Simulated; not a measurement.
## Geometry relaxation of Al4CN4 (part 1 of 4)

Al4CN4 (slab, 9 atoms in the cell), computed with DFT LDA, scalar-relativistic, plane waves, PAW, PAW set soft_1, spin-polarised.

The structure derives from an entry of the Crystallography Open Database. The input holds or restrains some coordinates. Forces given for the steps count only the free coordinates. Figures and captions count atoms from 1; the log counts them from 0 in places.

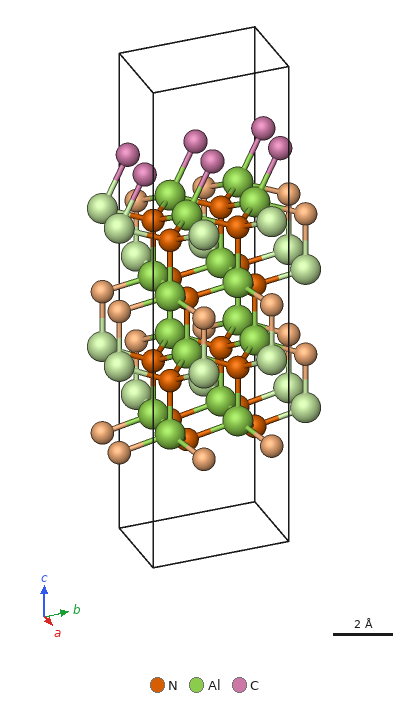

Figure 1. The structure as given in the input (ball-and-stick view of the 2 × 2 repeat of the cell, with the vacuum cut short, seen slightly off an axis; neighbours outside the cell are drawn fainter). An atom can appear more than once, as a periodic image. Near neighbours in the periodic cell (some may lie outside the picture): N has 3 Al at 1.88 Å; Al has 4 N at 1.85 to 1.96 Å; N has 4 Al at 1.85 to 1.96 Å; Al has 1 C at 2.06 Å and 3 N at 1.85 Å; C has 1 Al at 2.06 Å.

**Input file**
```yaml
crystal:
  lattice:
    - [3.0886572978, 0.0, 0.0]
    - [-1.5443286489, 2.6748556835, 0.0]
    - [0.0, 0.0, 23.441742346]
  atoms:
    - { symbol: "N", position: [0.3333333333, 0.6666666667, 0.1706357804] }
    - { symbol: Al, position: [0.6666666667, 0.3333333333, 0.1955203112] }
    - { symbol: "N", position: [0.6666666667, 0.3333333333, 0.2760679086] }
    - { symbol: Al, position: [0.3333333333, 0.6666666667, 0.3009524394] }
    - { symbol: "N", position: [0.3333333333, 0.6666666667, 0.3837737194] }
    - { symbol: Al, position: [0.6666666667, 0.3333333333, 0.4041582755] }
    - { symbol: "N", position: [0.6666666667, 0.3333333333, 0.4878740814] }
    - { symbol: Al, position: [0.3333333333, 0.6666666667, 0.5094221312] }
    - { symbol: C, position: [0.5, 1.0, 0.5888240569], spin: 2.0 }
basis:
  ecutwfc: 420
kpoints:
  mp_grid: { grid: [9, 9, 1] }
hamiltonian:
  xc: lda
  pseudopotentials: { kind: paw, paw: { folder: soft_1 } }
scf:
  occupations: { method: gaussian, width: 0.05 }
output:
  forces: true
  eigenvalues: true
  populations: true
  write_density: true
  write_potential: true
  elf: true
  volumetric_format: npy
magnetization:
  spin_polarized: true
relax:
  adjacent_minimum: "off"
  f_tol: 0.025
  max_steps: 16
  constraints: [{ sites: [0, 1, 2, 3, 4, 5, 6, 7] }, { sites: [8], fix: xy }]
efield:
  axis: 3
  dipole_correction: true
  ramp_width: 0.04
```

Hardware: 1 thread of Arm Neoverse V2, 24 GiB of memory available, shared host.

Run as:
```bash
dft run input.yaml --threads 1 --pin off --max-ram 3072MiB --backend cpu --events-out ev --progress --plain --runs-dir out
```

**Log**
```
Warning: [file] the record states the generating functional pbe (its physics header spells it `PBE`), which answers neither for hamiltonian.xc's functional nor for the lda family's — results may be inconsistent (PPs are generated against a specific XC)
Warning: [file] the record states the generating functional pbe (its physics header spells it `PBE`), which answers neither for hamiltonian.xc's functional nor for the lda family's — results may be inconsistent (PPs are generated against a specific XC)
Warning: [file] the record states the generating functional pbe (its physics header spells it `PBE`), which answers neither for hamiltonian.xc's functional nor for the lda family's — results may be inconsistent (PPs are generated against a specific XC)
Engine: dft, aarch64-unknown-linux-gnu
Pseudopotentials: kind: paw
Pseudopotential: N, paw, valence charge 5, recommended cutoff 420 eV (normal), [file]
Pseudopotential: Al, paw, valence charge 3, recommended cutoff 420 eV (normal), [file]
Pseudopotential: C, paw, valence charge 4, recommended cutoff 420 eV (normal), [file]
Functional definition: SPW92
  exchange = slater_x
  correlation = pw_c
Crystal: 9 atoms, lattice volume = 193.669 Å³
Basis set: ecut = 420 eV, 3787 PW (Γ)
Bands: 28, of which v1, the nominal top of the filled ones, is band 18 counted from 1 (17 counted from 0)
Symmetry: 2 space group operations
k-points: 25 of 81 (time reversal used)
Non-local potential: N, projectors of the file, l = 0: 2, l = 1: 2, l = 2: 1
Non-local potential: Al, projectors of the file, l = 0: 2, l = 1: 2, l = 2: 1
Non-local potential: C, projectors of the file, l = 0: 2, l = 1: 2, l = 2: 1
PAW form: soft (Blöchl's): semilocal exchange-correlation on the pseudo side does not see the compensation charge
PAW frozen core: N, regenerated for the run's functional, and the local potential with it (the file was generated under x = pbe(κ = 0.804, μ = 0.2195149727645171), c = pbe(β = 0.06672455060314922))
PAW frozen core: Al, regenerated for the run's functional, and the local potential with it (the file was generated under x = pbe(κ = 0.804, μ = 0.2195149727645171), c = pbe(β = 0.06672455060314922))
PAW frozen core: C, regenerated for the run's functional, and the local potential with it (the file was generated under x = pbe(κ = 0.804, μ = 0.2195149727645171), c = pbe(β = 0.06672455060314922))
PAW one-centre angular grid: N, 110 points (default); XC on 64 Gauss nodes
PAW one-centre angular grid: Al, 110 points (default); XC on 64 Gauss nodes
PAW one-centre angular grid: C, 110 points (default); XC on 64 Gauss nodes
Initial density: superposition of atomic densities (neutral atoms: chi_scale 0, normalization atom)
Starting moments: Σ|m| = 2 μB on 1 of 9 sites
Initial wavefunctions: pseudopotential atomic-orbital guess
Functional: x = slater, c = lda
```

Time and hardware: the LDA relaxation behind this (9 atoms in its input) took 2.2 min on one thread of Arm Neoverse V2. The machine was shared with other jobs. The program was a development build.
